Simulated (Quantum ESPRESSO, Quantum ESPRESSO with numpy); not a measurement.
# Carriers in BeSe, part 4 of 4

How do electrons and holes move in BeSe? Find the band edges, their curvature and the transport coefficients against doping.

Quantum ESPRESSO 7.5; DFT PBE, scalar-relativistic, plane waves, PseudoDojo norm-conserving pseudopotentials, table sr-pbe-0.4.1-standard.

So far, gap on the ground-state mesh (eV): step 2 (a first look on a coarse mesh) 2.53; step 3 (ground state) 2.54.

The database entry behind the starting cell differs from later determinations by our own check (about 1.3 % short), so it need not match the best structure at ambient conditions.

**6. Boltzmann transport at constant relaxation time**

The bands are interpolated by star functions and summed on a fine mesh. With rigid bands and one relaxation time τ, the Seebeck coefficient is free of τ and the conductivities scale with it.

This step: DFT PBE, scalar-relativistic, plane waves, PseudoDojo norm-conserving pseudopotentials, table sr-pbe-0.4.1-standard (Quantum ESPRESSO with numpy post-processing).

Numbers from this step:

```yaml
hole_density_of_states_mass_at_300_k: 1.64 m_e, all valleys
electron_density_of_states_mass_at_300_k: 0.814 m_e, all valleys; rough where light
gap_used: 2.536 eV
```

Rigid bands, constant relaxation time; rows that the mesh does not resolve are left out; x, y and z agree. Transport, by row, the first 40 of 48 rows:

```tsv
T (K)	doping (cm^-3, + holes)	mu - E_VBM (eV)	S x (uV/K)	sigma/tau x (1/(Ω m s))	kappa_e/tau x (W/(m K s))	S² sigma/tau x (W/(m K² s))	R_H, B along z (cm³/C)	Lorenz number (1e-8 V²/K²)	conductivity mass (m_e)	minority/majority carriers	mean S with tau ~ 1/DOS (uV/K)
300	-1.00e21	2.945	-25.9	6.78e19	4.91e14	4.55e10	-0.00543	2.41	0.416	1.80e-51	-12.1
300	-3.00e20	2.727	-55.6	2.24e19	1.56e14	6.95e10	-0.0188	2.31	0.377	2.80e-47	-34
300	-1.00e20	2.625	-104.7	7.80e18	5.03e13	8.55e10	-0.0567	2.15	0.361	4.20e-45	-72.4
300	-3.00e19	2.563	-183.6	2.40e18	1.42e13	8.10e10	-0.189	1.98	0.352	1.50e-43	-142
300	-1.00e19	2.526	-269.8	8.09e17	4.60e12	5.89e10	-0.568	1.9	0.348	2.00e-42	-225
300	-3.00e18	2.491	-370.5	2.44e17	1.36e12	3.34e10	-1.89	1.86	0.347	2.50e-41	-324.4
300	-1.00e18	2.462	-464.2	8.13e16	4.52e11	1.75e10	-5.68	1.85	0.347	2.30e-40	-417.8
300	-1.00e17	2.402	-662.3	8.13e15	4.51e10	3.57e9	-56.8	1.85	0.347	2.40e-38	-615.7
300	1.00e17	0.162	773.9	5.67e15	2.95e10	3.40e9	55.3	1.74	0.497	2.40e-38	715.3
300	1.00e18	0.1023	575.5	5.67e16	2.95e11	1.88e10	5.53	1.74	0.497	2.40e-40	517.3
300	3.00e18	0.0736	481.1	1.70e17	8.87e11	3.94e10	1.84	1.74	0.497	2.60e-41	423.5
300	1.00e19	0.0415	378.1	5.68e17	2.96e12	8.12e10	0.549	1.74	0.496	2.30e-42	322.7
300	3.00e19	0.0104	285.3	1.71e18	8.92e12	1.39e11	0.181	1.74	0.495	2.30e-43	235.9
300	1.00e20	-0.0299	186.8	5.68e18	3.06e13	1.98e11	0.0527	1.8	0.496	1.40e-44	151.3
300	3.00e20	-0.084	106.1	1.66e19	1.01e14	1.87e11	0.0168	2.03	0.51	5.90e-46	80
300	1.00e21	-0.1969	51.1	5.07e19	3.53e14	1.32e11	0.00482	2.32	0.556	2.20e-48	31.2
600	-1.00e21	2.938	-51.8	6.72e19	9.41e14	1.81e11	-0.00541	2.33	0.419	3.50e-26	-25.3
600	-3.00e20	2.715	-103.8	2.21e19	2.82e14	2.38e11	-0.0187	2.12	0.382	8.70e-24	-68.5
600	-1.00e20	2.601	-175.1	7.62e18	9.03e13	2.34e11	-0.0565	1.97	0.37	2.40e-22	-131.9
600	-3.00e19	2.517	-268.5	2.32e18	2.64e13	1.67e11	-0.189	1.89	0.364	4.00e-21	-220.9
600	-1.00e19	2.453	-359.9	7.78e17	8.71e12	1.01e11	-0.567	1.86	0.362	4.10e-20	-310.8
600	-3.00e18	2.389	-462.5	2.34e17	2.60e12	5.00e10	-1.89	1.85	0.361	4.80e-19	-412.9
600	-1.00e18	2.331	-556.9	7.80e16	8.66e11	2.42e10	-5.67	1.85	0.361	4.40e-18	-507.1
600	-1.00e17	2.212	-755.1	7.80e15	8.66e10	4.45e9	-56.7	1.85	0.361	4.40e-16	-705.3
600	1.00e17	0.3834	855.1	5.44e15	5.60e10	3.98e9	51.4	1.72	0.517	4.40e-16	810.8
600	1.00e18	0.2643	656.7	5.44e16	5.61e11	2.35e10	5.14	1.72	0.518	4.40e-18	612.5
600	3.00e18	0.2073	562.1	1.63e17	1.68e12	5.16e10	1.71	1.72	0.518	4.90e-19	518
600	1.00e19	0.1443	458.6	5.44e17	5.62e12	1.14e11	0.513	1.72	0.518	4.30e-20	414.8
600	3.00e19	0.0855	364.5	1.63e18	1.69e13	2.17e11	0.171	1.73	0.519	4.60e-21	321.7
600	1.00e20	0.0164	263.1	5.40e18	5.75e13	3.74e11	0.0507	1.78	0.522	3.60e-22	222.7
600	3.00e20	-0.0597	175.5	1.59e19	1.80e14	4.89e11	0.0166	1.89	0.533	2.80e-23	138.4
600	1.00e21	-0.1863	96.6	4.98e19	6.32e14	4.65e11	0.00485	2.12	0.566	7.20e-25	65.2
900	-1.00e21	2.927	-77	6.64e19	1.34e15	3.93e11	-0.00536	2.25	0.425	1.30e-17	-40.5
900	-3.00e20	2.694	-142.9	2.16e19	3.94e14	4.42e11	-0.0186	2.02	0.391	8.70e-16	-99.3
900	-1.00e20	2.561	-223	7.42e18	1.28e14	3.69e11	-0.0562	1.91	0.38	1.40e-14	-174.6
900	-3.00e19	2.45	-321	2.25e18	3.77e13	2.32e11	-0.188	1.86	0.376	2.00e-13	-270.1
900	-1.00e19	2.36	-413.9	7.53e17	1.25e13	1.29e11	-0.564	1.85	0.374	1.90e-12	-362.2
900	-3.00e18	2.265	-517	2.26e17	3.75e12	6.05e10	-1.88	1.84	0.374	2.20e-11	-465.1
900	-1.00e18	2.179	-611.5	7.54e16	1.25e12	2.82e10	-5.64	1.84	0.374	2.00e-10	-559.5
900	-1.00e17	2	-809.8	7.54e15	1.25e11	4.95e9	-56.4	1.84	0.374	2.00e-8	-757.8
```

Mean of the diagonal. The Seebeck coefficient by p-type doping:

```tsv
p-type doping (cm^-3)	300 K (μV/K)	600 K (μV/K)	900 K (μV/K)
1.0e17	774	855	905
1.0e18	576	657	707
3.0e18	481	562	612
1.0e19	378	459	509
3.0e19	285	364	414
1.0e20	187	263	312
3.0e20	106	176	222
1.0e21	51.1	96.6	134
```

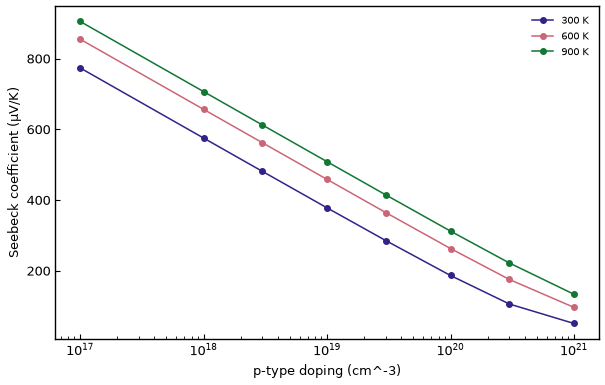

Seebeck coefficient against p-type doping.

Table of density of states by energy, zero at the valence-band maximum; read off at these points:

```tsv
energy (eV)	density of states (states/eV/cell)
-1.500	1.37
-1.400	1.38
-1.250	1.29
-1.140	1.36
-1.000	0.888
-0.750	0.626
-0.500	0.411
-0.250	0.280
0.000	0.013
0.250	0
0.500	0
0.750	0
1.000	0
1.250	0
1.500	0
1.750	0
2.000	0
2.250	0
2.500	0
2.750	0.0830
3.000	0.147
3.250	0.230
3.500	0.295
3.750	0.386
4.000	0.508
```

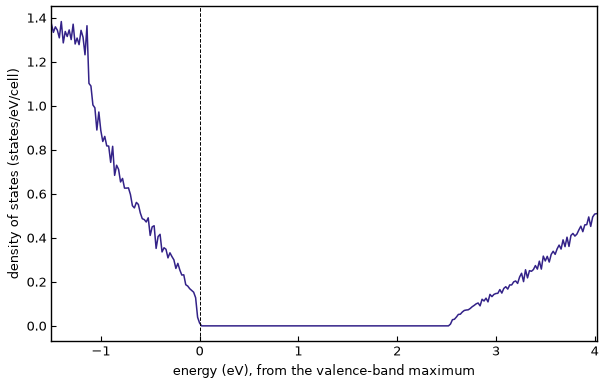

Density of states against energy.

Settings: bands on 22×22×22 points, 2036 star functions (5 a point), sums on 120×120×120; no shift of the gap.

The thermal density-of-states mass of electrons, 0.81 mₑ, agrees with 0.80 mₑ from the curvature and the valley count.

**7. What came out**

| Item | Value |
| --- | --- |
| gap | 2.536 eV, indirect |
| valence-band maximum | Γ |
| conduction-band minimum | X |
| electron masses (mₑ) | 0.26, 0.26, 0.856 |
| electron valleys | 3 |
| hole masses along [100], from the top branch down (mₑ) | 0.447, 0.447, 0.245 |
| hole masses along [111], from the top branch down (mₑ) | 1.07, 1.07, 0.15 |
| Seebeck coefficient at 300 K, n-type 1e19 cm⁻³ (x, y, z) | -270, -270, -270 µV/K |
| Seebeck coefficient at 300 K, p-type 1e19 cm⁻³ (x, y, z) | 378, 378, 378 µV/K |

What this shows: BeSe has an indirect gap of 2.54 eV at this level, from Γ to X, with conductivity masses of 0.34 mₑ (from the curvature) for electrons and 0.50 mₑ (thermal average) for holes. The conduction valley is strongly anisotropic: its heaviest mass is 3.3 times its lightest. The valence top is 3-fold degenerate, so holes have several branches whose masses depend on direction. Spin–orbit coupling, left out here, would split a branch off, which lowers the hole density of states and the p-type Seebeck coefficient. At 1e20 cm⁻³ and 300 K the power factor over τ is larger for holes, by a factor of 2.3; equal relaxation times are assumed, which favours heavy bands. Between 1e17 and 1e18 cm⁻³ the Seebeck coefficient of holes falls by 198 µV/K, the (k/e) ln 10 = 198 µV/K a decade of a non-degenerate gas. Semilocal functionals usually give gaps that are too small, and light masses that are too light along with them. Spin–orbit coupling is left out, which can shift and split bands of the heavier elements.

Measured cost of this study's runs, whether or not they are used above (Quantum ESPRESSO's pw.x, PBE, BeSe, 2 atoms, cutoff 88 Ry), all on 4 MPI ranks of Arm Neoverse V1, shared host:

| run | k-mesh | dense mesh | wall time |
| --- | --- | --- | --- |
| SCF | 6×6×6 | – | 3.3 s |
| SCF | 8×8×8 | – | 7.7 s |
| states at fixed density | 22×22×22 | 22×22×22 | 52 s |
| bands at fixed density | – | – | 17 s |

Each time is that of one step. Some steps read the files of earlier runs, which need not all be listed here.

[Launcher and loader lines and one remark on files are left out of these logs.]

[Logs are printed without paths, hosts, clocks, repeated set-up lines and the standing remarks that a program may print on its own settings, such as how far it seeks lower states.]

[Hosts, paths, dates, database ids (printed as entryN), source tags and the programs' standing remarks are cut or masked in the printed files.]
